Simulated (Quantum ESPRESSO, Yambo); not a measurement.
# InS (Pnnm): G0W0 with Yambo, start to end, part 3 of 3

Aim: the G0W0 gap of InS (Pnnm) on LDA, step by step.

Quantum ESPRESSO 7.5 and Yambo 5.3.0; LDA and many-body steps on it, plane waves. Known limits of the many-body steps: not at the basis limit; no spin-orbit coupling; coarse k mesh.

So far. Step 3 (Bands along the symmetry lines): The gap is 0.512 eV, −0.410 eV from the run before at this level. Step 4 (Empty states on the mesh, 4×1×4 mesh, 250 bands): On this mesh the gap is 1.440 eV. The earlier step found 0.922 eV, so this mesh misses an edge.

The database entry behind the starting cell differs from later determinations by our own check (old, unrefined inner coordinates), so it need not match the best structure at ambient conditions.

### Step 6. Screening and self-energy, 4×1×4 mesh, 250 bands, screening to 115.6 eV

Now the one-shot GW correction: screening in the RPA, then the self-energy of the levels asked for.

This step: G0W0 on LDA, plane waves, norm-conserving pseudopotentials.

Input file gw1.in:

```
HF_and_locXC
gw0
dyson
ppa
em1d
rim_cut
RandQpts= 1000000
RandGvec= 1 RL
EXXRLvcs= 80 Ry
VXCRLvcs= 320 Ry
Chimod= "HARTREE"
% BndsRnXp
 1 | 250 |
%
NGsBlkXp= 8.5 Ry
% LongDrXp
 1 | 1 | 1 |
%
% GbndRnge
 1 | 250 |
%
DysSolver= "n"
ExtendOut
PPAPntXp= 27.21138 eV
% QPkrange
 1 | 9 | 45 | 60 |
%
```

The run is started by

```console
$ OMP_NUM_THREADS=1 mpirun -n 4 yambo -F gw1.in -J gw1 -C gw1 > gw1.log
```

Log:

```text
 Yambo, version 5.3.0

 [02] CORE Variables Setup
 =========================

  [... cell, symmetries and grids as in the set-up ...]

  [02.05] Energies & Occupations
  ==============================

  [X] === General ===
  [X] Electronic Temperature                        :  0.000000  0.000000 [eV K]
  [X] Bosonic    Temperature                        :  0.000000  0.000000 [eV K]
  [X] Finite Temperature mode                       : no
  [X] El. density                                   :  0.57973E+24 [cm-3]
  [X] Fermi Level                                   :  8.619364 [eV]

  [X] === Gaps and Widths ===
  [X] Conduction Band Min                           :  1.440231 [eV]
  [X] Valence Band Max                              :  0.000000 [eV]
  [X] Filled Bands                                  :   54
  [X] Empty Bands                                   :   55  250
  [X] Direct Gap                                    :  2.051053 [eV]
  [X] Direct Gap localized at k                     :   7
  [X] Indirect Gap                                  :  1.440231 [eV]
  [X] Indirect Gap between kpts                     :   7   1
  [X] Last valence band width                       :  1.701791 [eV]
  [X] 1st conduction band width                     :  1.155914 [eV]

 [03] Transferred momenta grid and indexing
 ==========================================

 IBZ Q-points                                      :   9
 BZ  Q-points                                      :  16

 K/Q-points units:
 rlu = crystal or reduced units; cc = cartesian coordinates; iku = interal k-units

 Q [1]          [rlu]:  0.000000  0.000000  0.000000
 Q [2]          [rlu]:  0.000000  0.000000  0.250000
 Q [3]          [rlu]:  0.000000  0.000000 -0.500000
 Q [4]          [rlu]:  0.250000  0.000000  0.000000
 Q [5]          [rlu]:  0.250000  0.000000  0.250000
 Q [6]          [rlu]:  0.250000  0.000000 -0.500000
 Q [7]          [rlu]: -0.500000  0.000000  0.000000
 Q [8]          [rlu]: -0.500000  0.000000  0.250000
 Q [9]          [rlu]: -0.500000  0.000000 -0.500000

 [04] Coloumb potential Random Integration (RIM)
 ===============================================

  [04.01] RIM initialization
  ==========================

  * Diagonal components only detected *

  8 x (sBL volume)        :  0.098655 [a.u.]
  sBZ random points       :  1000000
  Points outside the sBZ  :   7992674
  RL volume               :  0.197309 [a.u.]
  Integrated volume       :  0.197490 [a.u.]

  [04.02] RIM integrals
  =====================

  Gamma point sphere radius             :  0.083815 [a.u.]
  Points outside the sphere             :   799918
  [Int_sBZ(q=0) 1/q^2]*(Vol_sBZ)^(-1/3) =:  7.494315
                                 should be <:  7.795600

  Summary of Coulomb integrals for non-metallic bands |Q|[au] RIM/Bare

  Q [1] 0.100000E-4 0.961352 * Q [4] 0.187087 0.896424
  Q [2] 0.210972 0.971928 * Q [5] 0.281977 0.985922
  Q [7] 0.374175 0.976995 * Q [3] 0.421944 0.998697
  Q [8] 0.429553 0.988643 * Q [6] 0.461561 0.998054
  Q [9] 0.563954 0.997283

 [05] Dipoles
 ============

  [05.01] Setup: observables and procedures
  =========================================

  [WARNING] [x,Vnl] slows the Dipoles computation. To neglect it rename the ns.kb_pp file

 [06] Dynamic Dielectric Matrix (PPA)
 ====================================

 [WR./gw1//ndb.pp]---------------------------------------------------------------
  Brillouin Zone Q/K grids (IBZ/BZ)                :   9  16   9  16
  RL vectors                                       :  18075 [WF]
  Coulomb cutoff potential                         : none
  Electronic Temperature                           :  0.000000 [K]
  Bosonic    Temperature                           :  0.000000 [K]
  PPA    diel. fun.  energies                      : Slater exchange(X)+Perdew & Wang(C)
  wavefunctions                                    : Slater exchange(X)+Perdew & Wang(C)
  Global Gauge                                     : length
  X matrix size                                    :   495
  X band range                                     :    1  250
  X e/h energy range                               : -1.000000 -1.000000 [eV]
  X Time ordering                                  : R
  X Hxc Kernel                                     : HARTREE
  X Drude frequency                                :  0.000000  0.000000
  X poles                                          :  100.0000 [o/o]
  RL vectors in the sum                            :  18075
  [r,Vnl] included                                 : yes
  Field direction                                  :  0.577350E-5  0.577350E-5  0.577350E-5
  BZ energy Double Grid                            : no
  BZ energy DbGd points                            : 0
  BZ Q point size factor                           : -1.000000
  X Optical Averaged directions                    : none

 [07] Local Exchange-Correlation + Non-Local Fock
 ================================================

 [VXC] Plane waves :  121399
 [EXS] Plane waves :  15187

 QP @ state[ 1 ] K range:   1   9
 QP @ state[ 1 ] b range:   45   60

 [xc] Functional : Slater exchange(X)+Perdew & Wang(C)
 [xc] LIBXC used to calculate xc functional
  PP Number of Atomic Species                      :  2
  NLCC RL compoments                               :  121399
  PP Number of Atomic Species                      :  2
  NLCC RL compoments                               :  121399

 [xc] E_xc :  -73.85334 [Ha]
      E_xc :  -147.7067 [Ry]

  Local XC kind (lXC) : Slater exchange(X)+Perdew & Wang(C)
  Non-Local XC kind (nlXC) : Hartree-Fock

  Corrections @ K [1] :  [eV]
 <45|nlXC|45> = -15.29814 -0.35715E-17 <45|lXC|45> = -12.14065  0.21833E-21
 <46|nlXC|46> = -15.61490  0.50427E-17 <46|lXC|46> = -12.54725 -0.94408E-16
 <47|nlXC|47> = -15.20101 -0.52164E-17 <47|lXC|47> = -12.78066 -0.18882E-15
 <48|nlXC|48> = -15.64293 -0.15560E-18 <48|lXC|48> = -12.85661  0.18882E-15
 <49|nlXC|49> = -14.42917  0.17330E-16 <49|lXC|49> = -11.96728  0.37763E-15
 <50|nlXC|50> = -15.88207 -0.74183E-17 <50|lXC|50> = -12.93830 -0.12334E-23
 <51|nlXC|51> = -15.78924  0.11605E-16 <51|lXC|51> = -13.04714 -0.94408E-16
 <52|nlXC|52> = -15.46949 -0.10575E-16 <52|lXC|52> = -12.90599  0.18882E-15
 <53|nlXC|53> = -16.04827 -0.34165E-17 <53|lXC|53> = -13.45998 -0.23713E-24
 <54|nlXC|54> = -14.60893  0.33595E-17 <54|lXC|54> = -12.90389  0.41018E-20
[...]
Corrections @ K [2] :  [eV]
[...]
Corrections @ K [3] :  [eV]
[...]
Corrections @ K [4] :  [eV]
[...]
Corrections @ K [5] :  [eV]
[...]
[... 3 further k-points ...]
  Corrections @ K [9] :  [eV]
[...]
<56|nlXC|56> = -9.534510  0.37276E-18 <56|lXC|56> = -13.48361 -0.69546E-21
 <57|nlXC|57> = -5.925081 -0.28870E-18 <57|lXC|57> = -10.44372 -0.23600E-16
 <58|nlXC|58> = -5.925080 -0.68390E-18 <58|lXC|58> = -10.44371 -0.70806E-16
 <59|nlXC|59> = -6.911888 -0.18286E-17 <59|lXC|59> = -11.52444 -0.14161E-15
 <60|nlXC|60> = -6.911886 -0.16894E-17 <60|lXC|60> = -11.52444  0.23602E-16

  [07.01] Hartree-Fock occupations report
  =======================================

  [Hartree-Fock] === General ===
  [Hartree-Fock] Electronic Temperature             :  0.000000  0.000000 [eV K]
  [Hartree-Fock] Bosonic    Temperature             :  0.000000  0.000000 [eV K]
  [Hartree-Fock] Finite Temperature mode            : no
  [Hartree-Fock] El. density                        :  0.57973E+24 [cm-3]
  [Hartree-Fock] Fermi Level                        :  8.619364 [eV]

  [Hartree-Fock] === Gaps and Widths ===
  [Hartree-Fock] Conduction Band Min                :  5.150061 [eV]
  [Hartree-Fock] Valence Band Max                   : -1.056496 [eV]
  [Hartree-Fock] Filled Bands                       :   54
  [Hartree-Fock] Empty Bands                        :   55  250
  [Hartree-Fock] Direct Gap                         :  6.997939 [eV]
  [Hartree-Fock] Direct Gap localized at k          :   7
  [Hartree-Fock] Indirect Gap                       :  6.206557 [eV]
  [Hartree-Fock] Indirect Gap between kpts          :   7   1
  [Hartree-Fock] Last valence band width            :  3.083571 [eV]
  [Hartree-Fock] 1st conduction band width          :  1.749807 [eV]

 [08] Dyson equation: Newton solver
 ==================================

  [08.01] G0W0 (W PPA)
  ====================

  [  GW  ] Bands range     :    1  250
  [GW/PPA] G damping       :  0.100000 [eV]

  QP @ state[ 1 ] K range:   1   9
  QP @ state[ 1 ] b range:   45   60

   Sc/G bands                                       :    1  250
   Sc/G damping                                     :  0.100000 ev
   Sc bands terminator                              : no
   Sx RL components                                 :  15187

   QP @ state[ 1 ] K range                          :   1   9
   QP @ state[ 1 ] b range                          :   45   60
   GF energies kind                                 : Slater exchange(X)+Perdew & Wang(C)
   GF WF`s kind                                     : Slater exchange(X)+Perdew & Wang(C)
   Xs energies kind                                 : Slater exchange(X)+Perdew & Wang(C)
   Xs WF`s kind                                     : Slater exchange(X)+Perdew & Wang(C)

 [11] Game Over & Game summary
```

This step gave:

| Quantity | Value |
| --- | --- |
| G0W0 gap on the mesh | 2.229 eV |
| starting gap on the mesh | 1.440 eV |
| k of the valence top | -0.5, 0, 0 |
| k of the conduction bottom | 0, 0, 0 |
| least direct G0W0 gap on the computed points | 2.813 eV |
| Z at the valence top | 0.7938 |
| Z at the conduction bottom | 0.7975 |

The gap on the mesh goes from 1.44 eV to 2.23 eV, a correction of +0.79 eV. The start differs from the 0.92 eV found before because the two sample other k points.

Limits: finite bands, cutoff and mesh; no spin-orbit coupling; coarse k mesh. v1 is the top filled band, c1 the lowest empty one. Levels before and after the correction, in eV, zero at the valence-band top of each column:

```csv
,conduction bottom,valence top
Kohn-Sham,1.44,0.00
G0W0,2.23,0.00
```

```csv
,level,energy (eV)
Kohn-Sham,Γ v3,-1.016
Kohn-Sham,Γ v2,-0.897
Kohn-Sham,Γ v1,-0.672
Kohn-Sham,Γ c1,1.440
Kohn-Sham,Γ c2,2.591
Kohn-Sham,Γ c3,3.350
Kohn-Sham,(-0.5 0 0) v3,-0.494
Kohn-Sham,(-0.5 0 0) v2-v1,0.000
Kohn-Sham,(-0.5 0 0) c1-c2,2.051
Kohn-Sham,(-0.5 0 0) c3,3.277
G0W0,Γ v3,-1.278
G0W0,Γ v2,-1.138
G0W0,Γ v1,-0.747
G0W0,Γ c1,2.229
G0W0,Γ c2,3.301
G0W0,Γ c3,4.088
G0W0,(-0.5 0 0) v3,-0.700
G0W0,(-0.5 0 0) v2-v1,0.000
G0W0,(-0.5 0 0) c1-c2,2.813
G0W0,(-0.5 0 0) c3,4.162
```

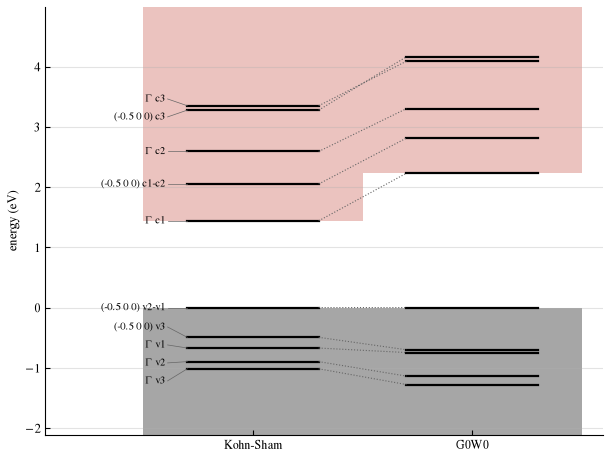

Levels before and after the correction. Shaded: valence and conduction bands.

### Step 7. Where the time went

Times are wall times on the hardware named with each run, good to a factor of about two.

```csv
step,time,memory (GiB)
ground state,3 min,1.2
bands along the symmetry lines,2.1 min,0.72
empty states on the mesh,2.3 min,1.6
```

### Step 8. Results

```
LDA gap                              : 0.51 eV, indirect
G0W0 gap on the mesh                 : 2.23 eV
G0W0 gap over the zone (rigid shift) : 1.30 eV
GW settings                          : 4×1×4 mesh, 250 bands, screening to 115.6 eV, Godby-Needs plasmon pole
known limits                         : not at the basis limit; no spin-orbit coupling; coarse k mesh
```

G0W0 moves the gap on the mesh from 1.44 eV to 2.23 eV (+0.79 eV), with Z of 0.79 and 0.80 at the edges. The mesh misses the band edges by 0.93 eV in all; a rigid shift gives 1.30 eV for the zone. The dearest step here is «screening and self-energy». Bands and cutoff are finite, so the gap is not at the basis limit. The miss can reach some tenths of an eV and take either sign; the mesh is an error of its own. A denser mesh or path gives a starting gap of 0.51 eV: the GW mesh misses a band edge, so its gaps are not the fundamental one. The 4×1×4 mesh is coarse for this cell, which bears on the long-range parts of exchange and screening. The many-body steps are scalar-relativistic: spin-orbit coupling is not in them.

[Paths, hosts, dates, memory and timing lines, banners, echoed tables and standing remarks are left out of the program output.]

[Logs are printed without paths, hosts, clocks, repeated set-up lines and the standing remarks that a program may print on its own settings, such as how far it seeks lower states.]

[Runs of the session that timed out or met a known fault of the program may be left out.]

[Hosts, paths, dates, database ids (printed as entryN), source tags and the programs' standing remarks are cut or masked in the printed files.]
